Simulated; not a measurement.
## Bands by layer and vacuum level of the (100) face of CsCl-type TiAu (10-atom slab)

Wanted: the bands by layer, the work function or ionisation potential, and valence spectra of the (100) face of CsCl-type TiAu (10-atom slab). Spin–orbit coupling is left out of the bands unless a step names it.

Method: DFT, LDA, plane-wave PAW, default files, scalar-relativistic.

## Step 1: Starting point

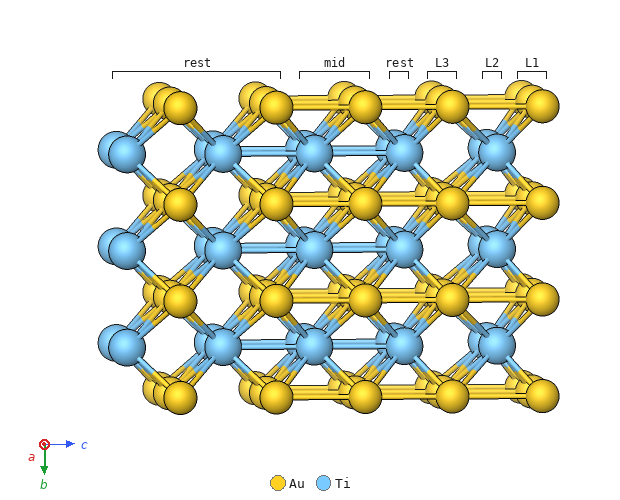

Start, viewed from the side, with the c axis across the page; gold yellow, titanium blue. 2×3×1 cells are drawn. Some periodic images of atoms are drawn too.

The cell holds 10 atoms: 5 Au and 5 Ti. Cell: a = 3.254 Å, b = 3.254 Å, c = 28.643 Å, α = 90.0°, β = 90.0°, γ = 90.0°. It derives from TiAu. How the cell was made: stoichiometric; faces unlike. Regions: L1, 1 atom (1 Au); L2, 1 atom (1 Ti); L3, 1 atom (1 Au); mid, 2 atoms (1 Au and 1 Ti); rest, 5 atoms (3 Ti and 2 Au). Vacuum lies along c.

## Step 2: Layer-resolved bands, DOS and potential

This is the main run. States are solved along the surface zone's path and weighed by where they lie along the normal, since photoemission sees the top layers.

Input file input.yaml:

```yaml
crystal:
  lattice:
    - [3.254, 0.0, 0.0]
    - [0.0, 3.254, 0.0]
    - [0.0, 0.0, 28.643]
  atoms:
    - { symbol: Au, position: [1.0, 1.0, 0.7291650451] }
    - { symbol: Ti, position: [0.5, 0.5, 0.6816932467] }
    - { symbol: Au, position: [1.0, 1.0, 0.6227160759] }
    - { symbol: Ti, position: [0.5, 0.5, 0.5721931815] }
    - { symbol: Au, position: [1.0, 1.0, 0.5197667241] }
    - { symbol: Ti, position: [0.5, 0.5, 0.4657927789] }
    - { symbol: Au, position: [1.0, 1.0, 0.414795936] }
    - { symbol: Ti, position: [0.5, 0.5, 0.357993227] }
    - { symbol: Au, position: [1.0, 1.0, 0.301190518] }
    - { symbol: Ti, position: [0.5, 0.5, 0.244387809] }
kpoints:
  mp_grid: { grid: [12, 12, 1] }
scf:
  occupations: { method: fermi_dirac, width: 0.05 }
  n_extra_bands: 11
hamiltonian:
  xc: lda
  pseudopotentials: { kind: paw }
output:
  forces: true
  write_potential: true
  volumetric_format: []
  dos:
    projected: true
    de: 0.05
    e_range: [-30, 12]
    method: { smearing: { sigma: 0.15, scheme: gaussian } }
  eigenstates:
    kpoints:
      - [0.5, 0.5, 0.0]
      - [0.475, 0.475, 0.0]
      - [0.45, 0.45, 0.0]
      - [0.425, 0.425, 0.0]
      - [0.4, 0.4, 0.0]
      - [0.375, 0.375, 0.0]
      # [... 40 more points ...]
      - [0.5, 0.42857143, 0.0]
      - [0.5, 0.46428571, 0.0]
    e_range: [-8.0, 4.0]
    unfold:
      supercell_matrix: [[1, 0, 0], [0, 1, 0], [0, 0, 1]]
      layers:
        axis: 3
        edges: [0.104738, 0.329592, 0.409815, 0.563738, 0.652204, 0.868814]
efield:
  axis: 3
  dipole_correction: true
```

Command:

```sh
dft run input.yaml --threads 8 --pin off --max-ram 20480MiB --backend cpu --events-out ev --progress --plain --runs-dir out
```

Numbers of over 12 decimals in the logs are rounded to 6 here.

What it wrote:

```text
scf.n_extra_bands = 11 over 78 filled bands (N_el = 155.0): the run solves 89 bands
Engine: dft, aarch64-unknown-linux-gnu
Pseudopotentials: kind: paw
Pseudopotential: Au, paw, valence charge 19, recommended cutoff 420 eV (normal), Au.paw
Pseudopotential: Ti, paw, valence charge 12, recommended cutoff 420 eV (normal), Ti.paw
Functional definition: SPW92
  exchange = slater_x
  correlation = pw_c
Crystal: 10 atoms, lattice volume = 303.287 Å³
Basis set: ecut = 420 eV, 5975 PW (Γ)
Bands: 89, of which v1, the nominal top of the filled ones, is band 78 counted from 1 (77 counted from 0)
Symmetry: 8 space group operations
Space group: P4mm (ITA 99), of the structure as read, at distance tolerance 6.7e-5 Å
k-points: 28 of 144
Non-local potential: Au, projectors of the file, l = 0: 3, l = 1: 2, l = 2: 2, l = 3: 1
Non-local potential: Ti, projectors of the file, l = 0: 3, l = 1: 2, l = 2: 3, l = 3: 1
PAW form: soft (Blöchl's): semilocal exchange-correlation on the pseudo side does not see the compensation charge
PAW frozen core: Au, regenerated for the run's functional, and the local potential with it (the file was generated under x = pbe(κ = 0.804, μ = 0.219515), c = pbe(β = 0.066725))
PAW frozen core: Ti, regenerated for the run's functional, and the local potential with it (the file was generated under x = pbe(κ = 0.804, μ = 0.219515), c = pbe(β = 0.066725))
PAW one-centre angular grid: Au, 590 points (default); XC on 64 Gauss nodes
PAW one-centre angular grid: Ti, 590 points (default); XC on 64 Gauss nodes
Initial density: superposition of atomic densities (neutral atoms: chi_scale 0, normalization atom), corrected by the library's trained network
Initial wavefunctions: pseudopotential atomic-orbital guess
Functional: x = slater, c = lda
SCF iter   1: F=—  HF=-76576.871755 eV  |F-HF|=—  |Δ(HF+E_count)|=         —  Δρ=1.00e-2  dr2=5.91e0  ethr=1.77e-3  p=-0.083 e·Å  D=-4.95e-2 V/Å  ΔV_dip=1.42 eV  dr2_dipole=4.64e0  V_vac-E_F(+/−)=5.35/3.95 eV  ⟨swp⟩=7.6  Hψ=9622  notcnv=0
efield: sawtooth ramp at fractional position 0.9368 (placed from the atoms, in the widest stretch of the axis that holds none; the zero of the levels goes with the place), width 0.1000; the density the first Hamiltonian is built on has a dipole p = -0.083 e·Å; the dipole correction subtracts the counter field D = -4.95e-2 V/Å, which shifts the + side's vacuum level by +1.42 eV against the − side's; the planar-averaged density in the ramp window peaks in size at 1.5e-4 e/Å³
preconditioner: auto → LDOS  [metal: Δε(μ)=0.014 eV  Ē_g=4.877 eV  σ=0.050 eV  W_gap=0.07  n_scr=74 (ndim 8)  ℏωp=18.5 eV  f_vac=0.409  D(μ)=19.37/eV (n_scr^D=206)  β→1.0]
SCF iter   2: F=—  HF=-76576.851707 eV  |F-HF|=—  |Δ(HF+E_count)|=   2.00e-2  Δρ=3.17e-3  dr2=5.96e-2  ethr=1.77e-3  p=-0.076 e·Å  D=-4.53e-2 V/Å  ΔV_dip=1.30 eV  dr2_dipole=3.33e-2  V_vac-E_F(+/−)=5.33/4.04 eV  ⟨swp⟩=2.0  Hψ=3107  notcnv=0
SCF iter   3: F=—  HF=-76576.845474 eV  |F-HF|=—  |Δ(HF+E_count)|=   6.23e-3  Δρ=1.42e-3  dr2=5.83e-3  ethr=3.84e-5  p=-0.073 e·Å  D=-4.37e-2 V/Å  ΔV_dip=1.25 eV  dr2_dipole=3.77e-4  V_vac-E_F(+/−)=5.31/4.06 eV  ⟨swp⟩=2.6  Hψ=4355  notcnv=0
SCF iter   4: F=—  HF=-76576.844702 eV  |F-HF|=—  |Δ(HF+E_count)|=   7.72e-4  Δρ=4.21e-4  dr2=7.45e-4  ethr=3.76e-6  p=-0.073 e·Å  D=-4.33e-2 V/Å  ΔV_dip=1.24 eV  dr2_dipole=5.98e-5  V_vac-E_F(+/−)=5.30/4.06 eV  ⟨swp⟩=2.2  Hψ=3895  notcnv=0
SCF iter   5: F=—  HF=-76576.844720 eV  |F-HF|=—  |Δ(HF+E_count)|=   1.73e-5  Δρ=2.18e-4  dr2=1.83e-4  ethr=4.81e-7  p=-0.071 e·Å  D=-4.25e-2 V/Å  ΔV_dip=1.22 eV  dr2_dipole=9.68e-6  V_vac-E_F(+/−)=5.29/4.08 eV  ⟨swp⟩=2.1  Hψ=3879  notcnv=0
SCF iter   6: F=—  HF=-76576.844738 eV  |F-HF|=—  |Δ(HF+E_count)|=   1.81e-5  Δρ=5.70e-5  dr2=1.47e-5  ethr=1.18e-7  p=-0.070 e·Å  D=-4.20e-2 V/Å  ΔV_dip=1.20 eV  dr2_dipole=1.84e-9  V_vac-E_F(+/−)=5.29/4.08 eV  ⟨swp⟩=2.1  Hψ=3247  notcnv=0
SCF iter   7: F=—  HF=-76576.845076 eV  |F-HF|=—  |Δ(HF+E_count)|=   3.39e-4  Δρ=1.93e-5  dr2=2.04e-6  ethr=9.50e-9  p=-0.070 e·Å  D=-4.19e-2 V/Å  ΔV_dip=1.20 eV  dr2_dipole=2.41e-7  V_vac-E_F(+/−)=5.29/4.09 eV  ⟨swp⟩=2.4  Hψ=3548  notcnv=0
SCF iter   8: F=—  HF=-76576.845077 eV  |F-HF|=—  |Δ(HF+E_count)|=   1.09e-6  Δρ=9.85e-6  dr2=3.75e-7  ethr=1.32e-9  p=-0.070 e·Å  D=-4.19e-2 V/Å  ΔV_dip=1.20 eV  dr2_dipole=8.29e-9  V_vac-E_F(+/−)=5.29/4.09 eV  ⟨swp⟩=2.1  Hψ=3797  notcnv=0
SCF iter   9: F=-76576.845077 eV  HF=-76576.845077 eV  |F-HF|=2.92e-9  |Δ(HF+E_count)|=   3.55e-9  Δρ=3.12e-6  dr2=5.08e-8  ethr=6.45e-11  p=-0.070 e·Å  D=-4.18e-2 V/Å  ΔV_dip=1.20 eV  dr2_dipole=7.79e-9  V_vac-E_F(+/−)=5.29/4.09 eV  ⟨swp⟩=14.1  Hψ=21429  notcnv=0
WARN: efield: at this solve's end the planar-averaged density reaches 3.00e-5 e/Å³ inside the ramp window [0.9019, 0.0717] (bound 1e-5 e/Å³), and -1.15e-5 e/Å³ on another of its planes; by the running means of the window's planes the mean density over a ramp is at most 2.47e-5 e/Å³, which is held to the bound (the quickstart, § The vacuum guard, A window that rings); the window's nearer edge stands 4.95 Å from this s [...]
SCF 1 converged in 9 iterations: F = -76576.845077 eV  dr2 = 5.08e-8
  greatest PAW one-centre occupation: 1.003 electrons in one spin orbital (limit 2), on the Au atom at site 8 (counted from 0), in its partial waves of l = 0
NSCF: frozen V_eff on 48 k-points
efield: sawtooth ramp at fractional position 0.9368 (kept from the solve that this one continues, or follows in the run), width 0.1000; the density the first Hamiltonian is built on has a dipole p = -0.070 e·Å; the dipole correction subtracts the counter field D = -4.18e-2 V/Å, which shifts the + side's vacuum level by +1.20 eV against the − side's; the planar-averaged density in the ramp window peaks in size at 3.0e-5 e/Å³
WARN: The output density's exchange-correlation potential varies sharply where the density is thin. Do not read a vacuum level from v_tot or v_xc, or from such a field of the output density. On a cell that repeats whose density bears no net charge and no dipole along the vacuum's axis use v_es (v_loc + v_h of the components); under efield.dipole_correction with no amplitude use v_es + v_field, which holds any externa [...]
SCF converged after 9 iterations
Free energy (F): -76576.845077 eV
Harris-Foulkes:  -76576.845077 eV  (|F-HF|=2.92e-9)
Internal energy: -76576.681795 eV  (E = F + TS)
E sigma→0 (E₀):  -76576.763436 eV
Entropy (-TS):   -0.163282 eV (-16.328 meV/atom)
Fermi energy:    7.704931 eV
Dipole field:    D = -0.041931 V/Å  (p = -0.070279 e·Å, saw-weighted, corrected)
Work function:   Φ+ = 5.2894 eV   Φ− = 4.0881 eV
Levels:          The Fermi level and band energies are counted from a zero that moves with the ramp; work functions are not
Vacuum region:   at the solve's end the planar-averaged density reaches 3.00e-5 e/Å³ inside the ramp window [0.9019, 0.0717] (bound 1e-5 e/Å³), and -1.15e-5 e/Å³ on another of its planes; by the running means of the window's planes the mean density over a ramp is at most 2.47e-5 e/Å³, which is held to the bound (the quickstart, § The vacuum guard, A window that rings)
--- Per-component energies (eV) ---
  E_band       = -3486.237698
  E_kinetic    = 4382.339497
  E_local      = -224800.518702  (includes V_loc(G=0)·N_el)
  E_nonlocal   = 451.770556
  E_hartree    = 110574.353527
  E_xc         = -1620.013139
  E_vxc        = -1987.360887  (∫ρ·V_xc dr)
  E_paw        = -52103.747640  (= ΣΔE_a)
  E_vpaw       = -2683.116847  (= ΣTr[D̂ρ^β])
  E_aug_tail   = 0.006847  (compensation charges beyond the density's cutoff)
  E_efield     = 0.001473  (sawtooth field / dipole correction)
  E_vefield    = 1.899878  (∫n·V_field dr)
  E_ewald      = 86534.882445
  E_core_change = 4.243340  (= ΣΔE_core)
  E_smearing   = -0.163282  (= −TS)
  E_closure    = 0.000000  (closes the sum)
  Σ components = -76576.845077   (vs F -76576.845077, Δ=0.00e0)
--- Forces (eV/Å), atoms counted from 1 ---
  atom   1  Au    -0.00000000     0.00000000     0.00021060
  atom   2  Ti    -0.00000000     0.00000000     0.02297569
  atom   3  Au    -0.00000000     0.00000000    -0.02798207
  atom   4  Ti     0.00000000     0.00000000     0.01180467
  atom   5  Au    -0.00000000     0.00000000     0.00297693
  atom   6  Ti     0.00000000     0.00000000     0.00118688
  atom   7  Au    -0.00000000     0.00000000    -0.36255493
  atom   8  Ti    -0.00000000     0.00000000    -0.31707148
  atom   9  Au    -0.00000000     0.00000000    -0.48534131
  atom  10  Ti    -0.00000000     0.00000000     1.15370870
  max |Σ_I F_I| component: 8.63e-5 eV/Å
--- Band table (eV; the first three rows and the last of 28) ---
  k-point 0: bands = [... 74 lower, 7.4989, 7.5830, 7.7489, 7.7813, 7.8462, 7.8714, 7.8714, 7.9736, ... 7 higher]
  k-point 1: bands = [... 74 lower, 7.5419, 7.5612, 7.7282, 7.7986, 7.8182, 7.9419, 7.9637, 8.0095, ... 7 higher]
  k-point 2: bands = [... 74 lower, 7.5330, 7.6114, 7.6817, 7.7709, 7.8269, 7.9430, 8.0512, 8.0784, ... 7 higher]
  k-point 27: bands = [... 74 lower, 6.4044, 6.4044, 6.8513, 6.8513, 8.0410, 8.0410, 8.2685, 8.5466, ... 7 higher]
```

Run time: 44 s. Hardware: 8 threads of Arm Neoverse V1, shared host; peak memory 2.1 GiB; 5.8 min of CPU time.

The column dr2 measures how far the density is from self-consistency, as an energy; F and HF (Harris–Foulkes) agree once it is small.

Numbers from this step:

- free energy: -76576.8451 eV
- energy at zero smearing: -76576.7634 eV
- smearing term TS: 0.1633 eV
- Fermi energy: 7.705 eV
- symmetry operations: 8
- zero of energy: Fermi level
- share of occupied states in no projected shell: 0.0259 of the occupied states in the window
- DOS at the Fermi level: 19.66 states/eV/cell
- work function, upper face: 5.288 eV
- work function, lower face: 4.089 eV

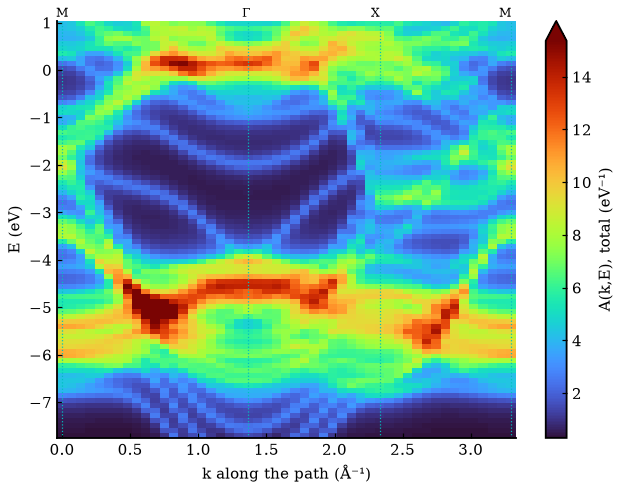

A(k,E), total over k along the path and E. Zero: Fermi level.

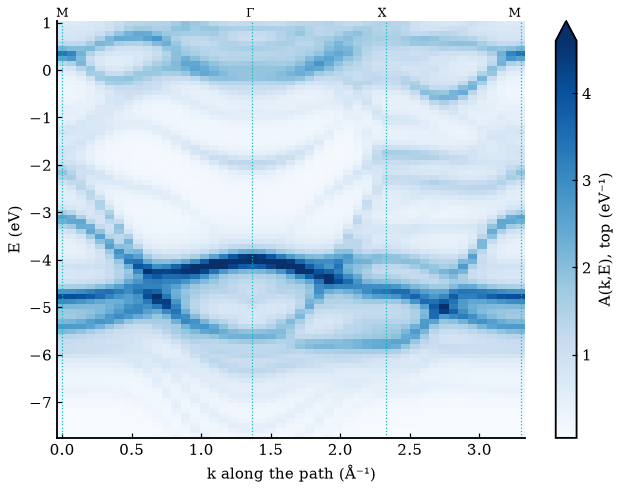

A(k,E), top over k along the path and E. Zero: Fermi level.

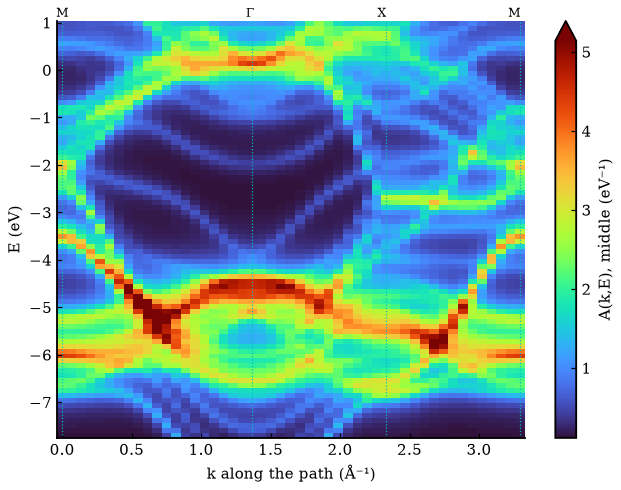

A(k,E), middle over k along the path and E. Zero: Fermi level.

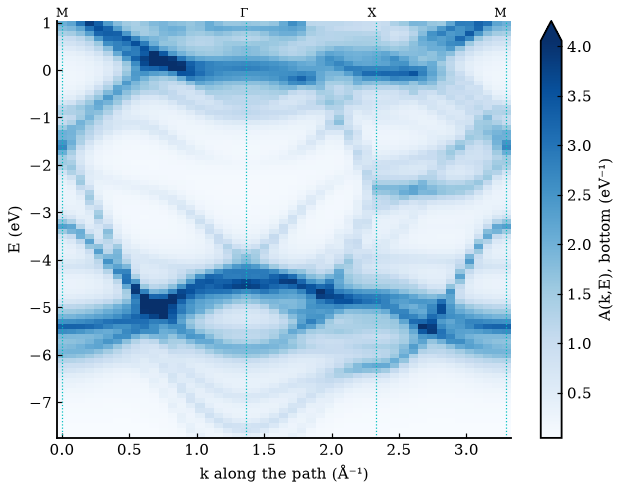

A(k,E), bottom over k along the path and E. Zero: Fermi level.

Peaks of A(k,E) at the labelled points: for each region the eleven nearest the zero at most, each over 6 % of that point's highest, and the highest may be left out; weight and spread sum the levels within three half widths or 0.3 eV, so near peaks share levels. Peaks of the spectral function, the first 40 of 116 rows:

```tsv
point	weight on	E (eV)	A (1/eV)	weight near the peak	rms spread of levels (eV)
M	total	-4.14	3.359	1	0
M	total	-3.48	8.28	6	0.157
M	total	-2.02	9.527	8	0.236
M	total	-1.68	8.086	8	0.277
M	total	-1.32	6.326	5	0.181
M	total	-0.86	5.323	4	0.223
M	total	0.36	5.577	3	0.107
M	total	0.86	4.267	5	0.252
M	top	-5.4	2.699	1.553	0.174
M	top	-4.78	4.079	2.025	0.093
M	top	-4.14	0.923	0.273	0
M	top	-3.12	2.596	1.304	0.067
M	top	-2.16	1.882	0.922	0.09
M	top	-1.7	0.932	0.702	0.265
M	top	-1.3	0.913	0.735	0.306
M	top	-0.86	0.509	0.466	0.207
M	top	0.34	3.426	1.608	0.043
M	middle	-5.26	2.902	1.999	0.211
M	middle	-4.12	0.925	0.253	0
M	middle	-3.52	3.736	2.009	0.105
M	middle	-2.48	2.163	1.191	0.129
M	middle	-2.02	3.559	2.289	0.19
M	middle	-1.3	1.641	1.739	0.336
M	middle	-0.86	1.972	1.341	0.219
M	middle	0.56	1.182	0.646	0.137
M	bottom	-5.9	1.943	1.263	0.182
M	bottom	-5.42	3.282	2.077	0.172
M	bottom	-4.14	0.73	0.26	0
M	bottom	-3.3	2.307	1.047	0.016
M	bottom	-1.98	1.524	1.701	0.187
M	bottom	-1.6	2.777	2.299	0.242
M	bottom	-1.32	2.032	1.828	0.157
M	bottom	-0.86	1.375	1.126	0.222
Γ	total	-6.56	6.535	5	0.213
Γ	total	-6.34	6.685	6	0.234
Γ	total	-6	7.197	6	0.252
Γ	total	-5.6	6.002	5	0.205
Γ	total	-4.52	14.24	11	0.199
Γ	total	-4.02	10.45	8	0.205
Γ	total	-1.98	2.519	1	0
```

The DOS has structure finer than the step of the table below, so its rows give means over 1 eV, whole bins alone (the curve runs from -10.8 to 0.725 eV). Peaks (eV: height): total -5.2: 25.0, 0.0: 20.0; Au 5d -5.2: 21.9; Ti 3d 0.1: 16.4; Au 6s -6.8: 1.84, -5.0: 0.776, -3.7: 0.821, -2.8: 1.01; Ti 4s -6.2: 1.03, -3.7: 0.649, -1.1: 1.06, -0.7: 0.976.

* holds the states left over by the projection beside any projected weight of its own, shared among the starred shells. The DOS by E, zero at the Fermi level; means over each step; values in states/eV/cell:

```tsv
E (eV)	total	Au 5d	Ti 3d	Au 6s	Ti 4s	Ti 4p*	Au 6p*
-10	0	0	0	0	0	0	0
-9	0.157	0.00111	4.3e-4	0.0668	0.0868	8.8e-4	6.1e-4
-8	0.820	0.0376	0.00936	0.372	0.387	0.00931	0.00492
-7	3.94	1.66	0.298	1.23	0.693	0.0395	0.0149
-6	16.0	12.8	1.29	1.10	0.745	0.0888	0.0496
-5	23.3	20.5	1.61	0.665	0.336	0.117	0.0807
-4	10.7	8.70	0.692	0.676	0.433	0.0811	0.0760
-3	3.64	1.78	0.602	0.730	0.414	0.0557	0.0554
-2	3.42	0.855	1.24	0.662	0.428	0.114	0.119
-1	6.11	0.693	3.59	0.283	0.824	0.352	0.363
0	16.1	1.14	13.0	0.251	0.434	0.631	0.641
```

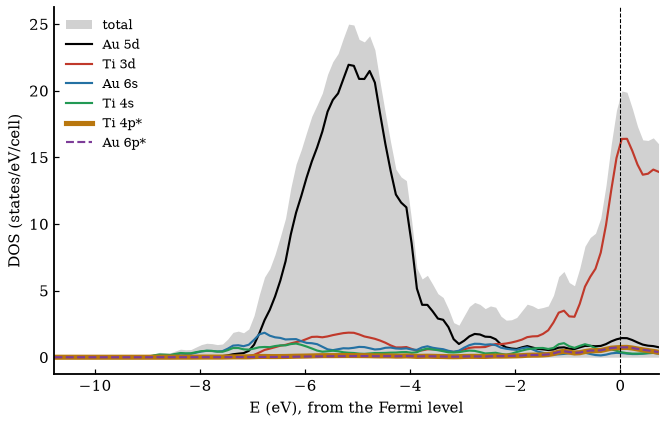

DOS against E.

This run's widths, added to any smearing of the DOS itself: Gaussian 0.15 eV, Lorentzian 0.05 eV. Table of intensity by binding energy, zero at the Fermi level; values in % of the maximum within 13 eV:

```tsv
binding energy (eV)	21.2 eV	60 eV	1486.7 eV	8047.8 eV	9251.7 eV
-1	0.245	0.175	0.0864	0.0860	0.0874
0	31.2	20.2	4.32	3.83	3.92
1	16.2	10.1	4.37	4.74	4.93
2	9.39	7.58	4.58	5.31	5.59
3	9.98	9.92	7.97	8.63	8.92
4	53.4	64.4	48.7	45.6	45.5
5	93.5	83.1	97.2	98.2	98.2
6	59.9	48.1	62.0	63.4	63.7
7	6.16	4.65	6.52	8.53	9.09
8	0.700	0.477	0.942	1.67	1.88
9	0.177	0.137	0.210	0.308	0.336
10	0.0850	0.0743	0.0832	0.0875	0.0889
```

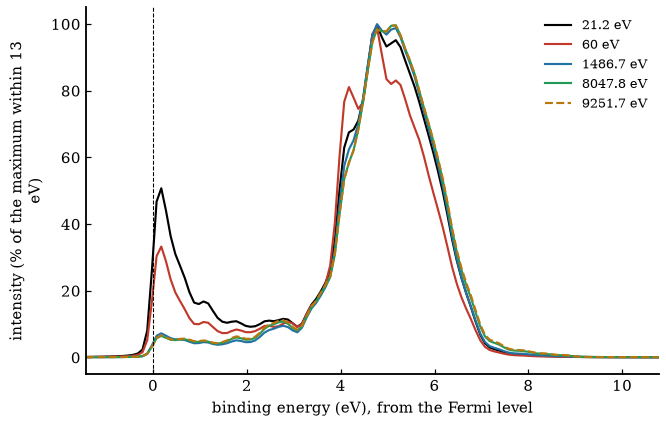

Intensity against binding energy.

Maxima picked by a test of local sharpness, so broad peaks and shoulders can be missing; peaks within 0.45 eV of a curve's cut are left out. Valence peaks, by row:

```tsv
photon energy (eV)	binding energy (eV)	height (% of the maximum within 13 eV)	main shell	its share (%)
21.2	5.15	95.27	Au 5d	91.5
21.2	4.75	100	Au 5d	92.86
21.2	2.8	11.62	Au 5d	69.55
21.2	1.75	10.92	Ti 3d	59.32
21.2	1.1	16.9	Ti 3d	76.99
21.2	0.15	51.69	Ti 3d	89
60	5.2	83.18	Au 5d	93.68
60	4.75	100	Au 5d	94.94
60	4.15	81.33	Au 5d	96.64
60	2.9	10.76	Au 5d	81.14
60	2.45	9.602	Au 5d	72.32
60	1.8	8.388	Au 5d	51.14
60	1.1	10.73	Ti 3d	71.22
60	0.15	33.83	Ti 3d	85.86
1487	5.15	99.1	Au 5d	99.11
1487	4.75	100	Au 5d	99.16
1487	2.75	9.488	Au 5d	89.62
1487	1.8	5.157	Au 5d	80.26
1487	1.1	4.635	Au 5d	74.93
1487	0.15	7.297	Au 5d	71.91
8048	5.15	100	Au 5d	98.14
8048	4.8	98.67	Au 5d	98.1
8048	2.75	10.8	Au 5d	76.14
8048	1.8	6.024	Au 5d	65.01
8048	0.15	6.515	Au 5d	78.83
9252	5.15	100	Au 5d	97.81
9252	4.8	98.57	Au 5d	97.76
9252	2.75	11.22	Au 5d	72.93
9252	1.8	6.35	Au 5d	61.29
9252	0.15	6.673	Au 5d	76.62
```

(Part 1 of 2 ends here.)

[Logs are printed without paths, hosts, clocks, repeated set-up lines and the standing remarks that a program may print on its own settings, such as how far it seeks lower states.]

[Hosts, paths, dates, database ids (printed as entryN), source tags and the programs' standing remarks are cut or masked in the printed files.]

[Maps of the electrostatic potential energy from the program leave out the sawtooth potential of an applied field or a dipole correction, so their vacuum need not be flat; work functions include it.]
